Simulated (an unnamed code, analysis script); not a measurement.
# Does LaCo₂P₂ want to be a ferromagnet?

LaCo₂P₂, tetragonal, space group I4/mmm (No. 139); a = 3.800 Å and c = 11.014 Å. The total spin moment was held at a series of values (the cell holds 5 atoms), computed with PBE in the unnamed code (a plane-wave cutoff of 420 eV and 14 × 14 × 14 k-points). The second plot shows the slope dE/dM, which is the magnetic field needed to hold each moment (1 meV/μB is 17.3 T). Energies count from the state without a moment.

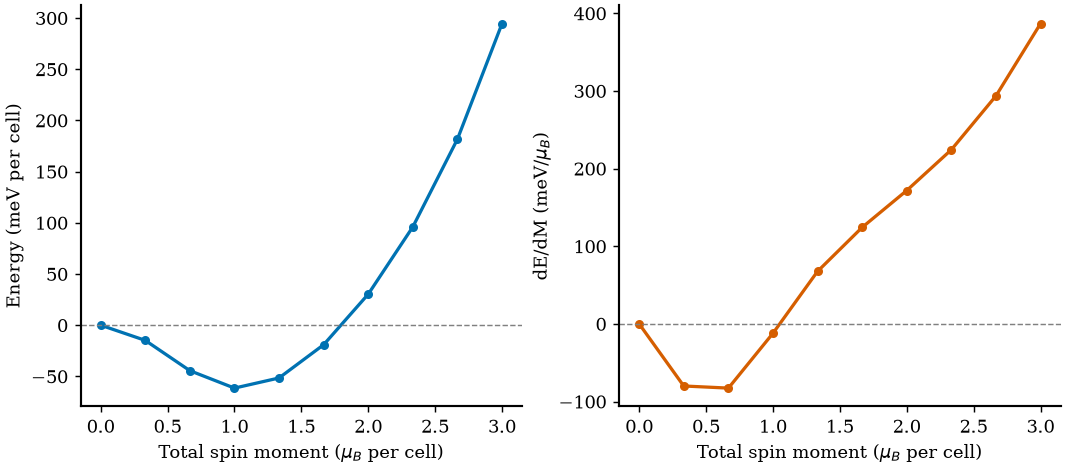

The energy falls as soon as a moment forms, so the state without spin is unstable, as by Stoner's criterion. A run with a free moment settles at 1.05 μB per cell, where the slope vanishes. The lowest point of the curve is 61.5 meV below the state without spin. Holding 3.00 μB would take about 6700 T, far more than any laboratory magnet gives. The real crystal is a ferromagnet below about 130 K (arXiv:2107.02560). The cell is a computed one from the Materials Project, not a measured one.

Wall times in the study that this comes from, which may hold more runs than are used here (unnamed code, LaCo2P2, 5 atoms, k-mesh 14×14×14, cutoff 420 eV), on shared hosts:

| run | level | hardware | runs | wall time |
| --- | --- | --- | --- | --- |
| SCF, from a saved state | PBE, spin-polarised | 2 threads of Arm Neoverse V2 | 1 | 31 s |
| SCF | PBE | 1 thread of Arm Neoverse V2 | 2 | 28 to 29 s each |
| SCF | PBE, spin-polarised | 1 thread of Arm Neoverse V2 | 13 | 1.8 to 2.2 min each |

Each time is that of one step. Some steps read the files of earlier runs, which need not all be listed here.
